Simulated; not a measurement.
# In (101): surface energy and levels, part 2 of 3

The task, for In: relax the bulk, then cut the (101) surface, relax it and get its surface energy and levels.

DFT LDA, scalar-relativistic, plane waves, PAW.

### Step 5. Cutting the (101) slab

Planes are indexed in the bulk's conventional cell (I4/mmm (No. 139)), a = 3.151 Å, b = 3.151 Å, c = 4.948 Å, α = 90.00°, β = 90.00°, γ = 90.00°.

The slab is a (101) slab, 10.6 Å thick as cut, with 15 Å of vacuum; its outer planes are In (top) and In (bottom).

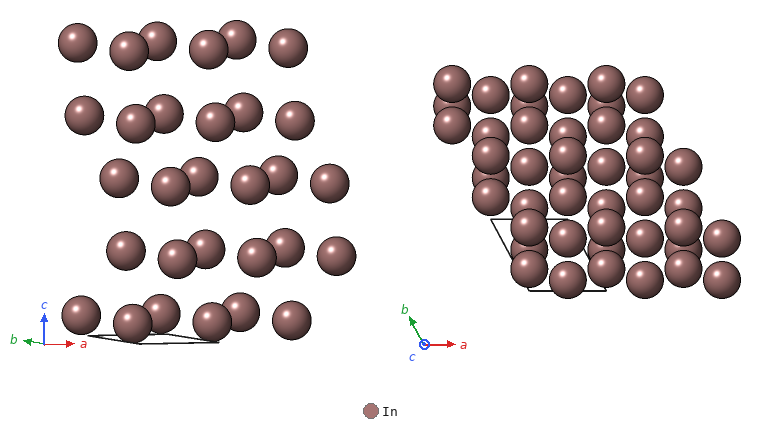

The slab as cut, seen from the side (left, normal up) and from above (right); indium brown. 3×3 surface cells are drawn (two deep in side views), with atoms on the cell's edges repeated; the outline under the slab is one cell, and the vacuum is left out.

### Step 6. Single point on the unrelaxed (101) slab

A dipole layer in the vacuum cancels the field that periodic copies would set up if the slab's two faces differ.

The input, input.yaml:

```yaml
crystal:
  lattice:
    - [3.150640615, 0.0, 0.0]
    - [-1.5753203075, 2.9329800788, 0.0]
    - [0.0, 0.0, 25.6304498441]
  atoms:
    - { symbol: In, position: [0.288482529, 0.576965058, 0.2926206932] }
    - { symbol: In, position: [0.576965058, 0.1539301161, 0.3963103466] }
    - { symbol: In, position: [0.8654475871, 0.7308951741, 0.5] }
    - { symbol: In, position: [0.1539301161, 0.3078602322, 0.6036896534] }
    - { symbol: In, position: [0.4424126451, 0.8848252902, 0.7073793068] }
basis:
  ecutwfc: 420
kpoints:
  mp_grid: { grid: [12, 12, 1] }
hamiltonian:
  xc: lda
scf:
  occupations: { method: gaussian, width: 0.1 }
output:
  forces: true
  stress: true
  eigenvalues: true
  write_density: true
  write_potential: true
  elf: true
  volumetric_format: npy
efield:
  axis: 3
  dipole_correction: true
```

The run is started by

```bash
$ dft run input.yaml --threads 1 --pin off --max-ram 2560MiB --backend cpu --events-out ev --progress --plain --runs-dir out
```

What it wrote:

```text
Warning: RAYON_NUM_THREADS=1 ignored (pool sized by the plan → 1); use --threads N
Engine: dft, x86_64-unknown-linux-gnu
Pseudopotentials: kind: paw
Pseudopotential: In, paw, valence charge 13, recommended cutoff 420 eV (normal), In.paw
Functional definition: SPW92
  exchange = slater_x
  correlation = pw_c
Crystal: 5 atoms, lattice volume = 236.845 Å³
Basis set: ecut = 420 eV, 4637 PW (Γ)
Bands: 39, of which v1, the nominal top of the filled ones, is band 33 counted from 1 (32 counted from 0)
Symmetry: 2 space group operations
k-points: 43 of 144 (time reversal used)
Non-local potential: In, projectors of the file, l = 0: 2, l = 1: 2, l = 2: 2, l = 3: 2
PAW form: soft (Blöchl's): semilocal exchange-correlation on the pseudo side does not see the compensation charge
PAW frozen core: In, regenerated for the run's functional, and the local potential with it (the file was generated under x = pbe(κ = 0.804, μ = 0.2195149727645171), c = pbe(β = 0.06672455060314922))
PAW one-centre angular grid: In, 590 points (default); XC on 64 Gauss nodes
Initial density: superposition of atomic densities (neutral atoms: chi_scale 0, normalization atom), corrected by the library's trained network
Initial wavefunctions: pseudopotential atomic-orbital guess
Functional: x = slater, c = lda
SCF iter   1: F=—  HF=-27285.271246 eV  |F-HF|=—  |Δ(HF+E_count)|=         —  Δρ=5.57e-3  dr2=6.41e-2  ethr=1.77e-3  p=-0.000 e·Å  D=-1.58e-12 V/Å  ΔV_dip=0.00 eV  dr2_dipole=4.65e-8  V_vac-E_F(+/−)=4.31/4.31 eV  ⟨swp⟩=6.9  Hψ=6532  notcnv=0
efield: sawtooth ramp at fractional position 0.9500 (placed from the atoms, in the widest stretch of the axis that holds none; the zero of the levels goes with the place), width 0.1000; the density the first Hamiltonian is built on has a dipole p = -0.000 e·Å; the dipole correction subtracts the counter field D = -1.58e-12 V/Å, which shifts the + side's vacuum level by +0.00 eV against the − side's; the planar-averaged density in the ramp window peaks in size at 8.5e-5 e/Å³
preconditioner: auto → LDOS  [metal: Δε(μ)=0.066 eV  Ē_g=14.556 eV  σ=0.100 eV  W_gap=0.34  n_scr=26 (ndim 8)  ℏωp=19.5 eV  f_vac=0.437  D(μ)=2.74/eV (n_scr^D=10)  β→1.0]
SCF iter   2: F=—  HF=-27285.265402 eV  |F-HF|=—  |Δ(HF+E_count)|=   5.84e-3  Δρ=4.18e-3  dr2=3.14e-2  ethr=9.86e-5  p=-0.000 e·Å  D=-1.41e-5 V/Å  ΔV_dip=0.00 eV  dr2_dipole=1.74e-7  V_vac-E_F(+/−)=4.19/4.19 eV  ⟨swp⟩=2.0  Hψ=3639  notcnv=0  defer=59
SCF iter   3: F=—  HF=-27285.250424 eV  |F-HF|=—  |Δ(HF+E_count)|=   1.50e-2  Δρ=4.97e-4  dr2=7.21e-4  ethr=4.84e-5  p=-0.000 e·Å  D=-8.34e-6 V/Å  ΔV_dip=0.00 eV  dr2_dipole=4.68e-8  V_vac-E_F(+/−)=4.18/4.18 eV  ⟨swp⟩=2.0  Hψ=3056  notcnv=0  defer=59
SCF iter   4: F=—  HF=-27285.250312 eV  |F-HF|=—  |Δ(HF+E_count)|=   1.11e-4  Δρ=7.45e-5  dr2=2.73e-5  ethr=1.11e-6  p=0.000 e·Å  D=5.87e-6 V/Å  ΔV_dip=-0.00 eV  dr2_dipole=4.08e-9  V_vac-E_F(+/−)=4.16/4.16 eV  ⟨swp⟩=2.0  Hψ=3027  notcnv=0  defer=59
SCF iter   5: F=—  HF=-27285.250248 eV  |F-HF|=—  |Δ(HF+E_count)|=   6.42e-5  Δρ=3.28e-5  dr2=3.87e-6  ethr=4.19e-8  p=-0.000 e·Å  D=-2.44e-6 V/Å  ΔV_dip=0.00 eV  dr2_dipole=5.84e-10  V_vac-E_F(+/−)=4.16/4.16 eV  ⟨swp⟩=2.0  Hψ=3056  notcnv=0  defer=55
SCF iter   6: F=—  HF=-27285.250247 eV  |F-HF|=—  |Δ(HF+E_count)|=   9.26e-7  Δρ=5.93e-6  dr2=1.45e-7  ethr=5.95e-9  p=0.000 e·Å  D=8.93e-7 V/Å  ΔV_dip=-0.00 eV  dr2_dipole=2.34e-10  V_vac-E_F(+/−)=4.15/4.15 eV  ⟨swp⟩=2.0  Hψ=3026  notcnv=0  defer=55
SCF iter   7: F=-27285.250247 eV  HF=-27285.250247 eV  |F-HF|=1.53e-8  |Δ(HF+E_count)|=   4.47e-8  Δρ=1.97e-6  dr2=2.13e-8  ethr=1.54e-10  p=-0.000 e·Å  D=-3.98e-7 V/Å  ΔV_dip=0.00 eV  dr2_dipole=1.30e-12  V_vac-E_F(+/−)=4.15/4.15 eV  ⟨swp⟩=15.6  Hψ=13737  notcnv=0
SCF 1 converged in 7 iterations: F = -27285.250247 eV  dr2 = 2.13e-8
WARN: The output density's exchange-correlation potential varies sharply where the density is thin. Do not read a vacuum level from v_tot or v_xc, or from such a field of the output density. On a cell that repeats whose density bears no net charge and no dipole along the vacuum's axis use v_es (v_loc + v_h of the components); under efield.dipole_correction with no amplitude use v_es + v_field, which holds any external_charges[].barrier, or the levels of the report's work_function block, which leave it out; under a non-zero efield.amplitude the vacuum is tilted and has no level; on a cell that repeats and bears such a dipole with no correction it is tilted too, and efield.dipole_correction with no amplitude gives each side of its ramp a level where efield: is served; in a cell that repeats whose density bears a net charge (total_charge, or a fill off its count) it is curved and has none; of a slab under crystal.periodic whose density bears no net charge use v_es, which has a level on each side, short of where the two are joined; of another it falls or rises all the way out and has none; of a slab beside external_charges read slab_vacuum_level instead, which it has where they leave it neutral. The grid or the basis barely resolves most such structure, and the values can differ between equally converged runs; as a rule a tighter scf.convergence.dr2_threshold does not remove it. Where the density itself ripples (under the LDA too) a higher basis.ecutwfc lessens it. The files hold the spikes' plane waves up to the density's cutoff. Files: v_tot_of_output_density and the like, and their columns of v_z.tsv (output.write_potential); v_xc_of_output_density and the like, and their columns of v_comp_z.tsv (output.write_potential_components). Measured: with its Gaussian average of σ = 0.25 Å subtracted twice, the exchange-correlation potential is over 0.1 eV at 202 of the grid points where the equally averaged density (valence and model cores) is under 1e-3 e/Å³, and 0.247 eV at the most among them, at an averaged density of 1.5e-5 e/Å³. The input density's (outcome.potential() and, of a run that writes arrays, v_tot and v_xc) is over 0.1 eV, so measured, at 198 points of its own thin density, 0.247 eV at the most. See output.write_potential in the manual, Limitations
SCF converged after 7 iterations
Free energy (F): -27285.250247 eV
Harris-Foulkes:  -27285.250247 eV  (|F-HF|=1.53e-8)
Internal energy: -27285.236325 eV  (E = F + TS)
E sigma→0 (E₀):  -27285.243286 eV
Entropy (-TS):   -0.013922 eV (-2.784 meV/atom)
Fermi energy:    3.615631 eV
Dipole field:    D = 0.000001 V/Å  (p = 0.000001 e·Å, saw-weighted, corrected)
Work function:   Φ+ = 4.1543 eV   Φ− = 4.1544 eV
Levels:          The Fermi level and band energies are counted from a zero that moves with the ramp; work functions are not
--- Per-component energies (eV) ---
  E_band       = -546.075538
  E_kinetic    = 1211.778318
  E_local      = -47486.884160  (includes V_loc(G=0)·N_el)
  E_nonlocal   = 1845.809460
  E_hartree    = 22943.409063
  E_xc         = -1070.946713
  E_vxc        = -508.718499  (∫ρ·V_xc dr)
  E_paw        = -20063.425884  (= ΣΔE_a)
  E_vpaw       = -1494.855690  (= ΣTr[D̂ρ^β])
  E_aug_tail   = 0.000124  (compensation charges beyond the density's cutoff)
  E_efield     = 0.000000  (sawtooth field / dipole correction)
  E_vefield    = 0.000000  (∫n·V_field dr)
  E_ewald      = 15333.600784
  E_core_change = 1.422682  (= ΣΔE_core)
  E_smearing   = -0.013922  (= −TS)
  E_closure    = 0.000000  (closes the sum)
  Σ components = -27285.250247   (vs F -27285.250247, Δ=0.00e0)
--- Forces (eV/Å), atoms counted from 1 ---
  atom   1  In     0.00000000    -0.01017204    -0.00229271
  atom   2  In     0.00000000    -0.00107311     0.01498626
  atom   3  In     0.00000000     0.00000009    -0.00000127
  atom   4  In     0.00000000     0.00107474    -0.01498184
  atom   5  In     0.00000000     0.01017182     0.00228973
  max |Σ_I F_I| component: 1.49e-6 eV/Å
--- Stress (GPa, compression-positive) ---
       -0.723122       0.000000       0.000000
        0.000000      -1.066814       0.076999
        0.000000       0.076999      -0.037622
  P = ⅓ Tr σ = -0.6092 GPa (-6.092 kbar)
--- Band table (eV; the first three rows and the last of 43) ---
  k-point 0: bands = ["-11.0926", "-11.0673", "-11.0660", "-11.0408", "-11.0377", "-11.0260", "-11.0084", "-10.9607", "-10.9315", "-10.9182", "-10.9082", "-10.8887", "-10.8835", "-10.8612", "-10.8471", "-10.8354", "-10.8232", "-10.7365", "-10.7100", "-10.6987", "-10.6914", "-10.6625", "-10.6510", "-10.6316", "-10.5832", "-6.2027", "-5.6281", "-4.6485", "-3.3095", "-1.7171", "0.8110", "2.8570", "5.1091", "6.8533", "7.7919", "8.0420", "9.6956", "9.9869", "11.2093"]
  k-point 1: bands = ["-11.1080", "-11.0841", "-11.0558", "-11.0351", "-11.0304", "-11.0189", "-11.0030", "-10.9577", "-10.9277", "-10.9011", "-10.8943", "-10.8747", "-10.8664", "-10.8650", "-10.8327", "-10.8233", "-10.8184", "-10.7431", "-10.7308", "-10.7010", "-10.6798", "-10.6650", "-10.6581", "-10.6277", "-10.6030", "-6.0700", "-5.4940", "-4.5142", "-3.1791", "-1.5995", "0.9606", "2.9839", "5.2219", "6.9676", "7.9089", "8.1565", "9.6733", "9.7942", "10.0846"]
  k-point 2: bands = ["-11.1457", "-11.1129", "-11.0665", "-11.0352", "-11.0174", "-10.9944", "-10.9802", "-10.9572", "-10.9324", "-10.8749", "-10.8627", "-10.8562", "-10.8336", "-10.8193", "-10.8030", "-10.8026", "-10.7723", "-10.7490", "-10.7420", "-10.7076", "-10.6955", "-10.6721", "-10.6513", "-10.6475", "-10.6177", "-5.6689", "-5.0899", "-4.1111", "-2.7877", "-1.2443", "1.4021", "3.3560", "5.5385", "7.2157", "7.3317", "7.8050", "8.2896", "8.4424", "8.8091"]
  k-point 42: bands = ["-11.0731", "-11.0660", "-11.0365", "-11.0241", "-11.0015", "-10.9987", "-10.9770", "-10.9670", "-10.9198", "-10.8834", "-10.8728", "-10.8644", "-10.8207", "-10.8039", "-10.7915", "-10.7409", "-10.7274", "-10.7154", "-10.7018", "-10.6965", "-10.6451", "-10.5993", "-10.5611", "-10.5317", "-10.4836", "-1.9747", "-1.4178", "-0.4955", "0.7151", "2.0367", "2.9016", "2.9694", "3.2873", "3.5599", "4.1392", "4.2672", "5.5983", "5.7571", "6.1194"]
```

Run time: 38 s. Hardware: 1 thread of Intel Xeon Platinum 8259CL at 2.50GHz (Skylake/Cascade Lake), shared host; peak memory 0.68 GiB.

From the log: work function 4.15 eV.

Axes a, b and c in the maps are those of this run's conventional cell (a, b, c = 5.866, 3.151, 25.630 Å).

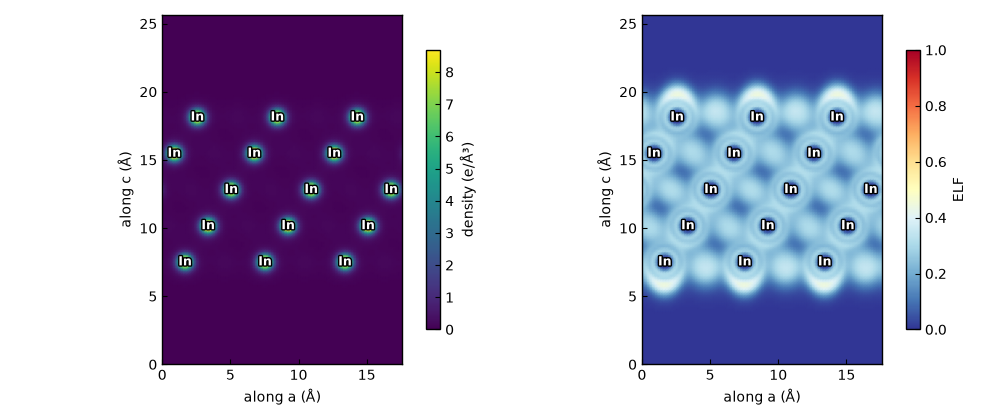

Density (left) and ELF (right) in a lattice plane of the grid's cell (edges 5.87 and 25.63 Å, at 0.000 of the third edge), which holds In. Only atoms in the plane are labelled; the density scale stops at 8.69 e/Å³. Both are smooth fields of the valence electrons: close to the nuclei they are not physical.

[end of part 2 of 3]
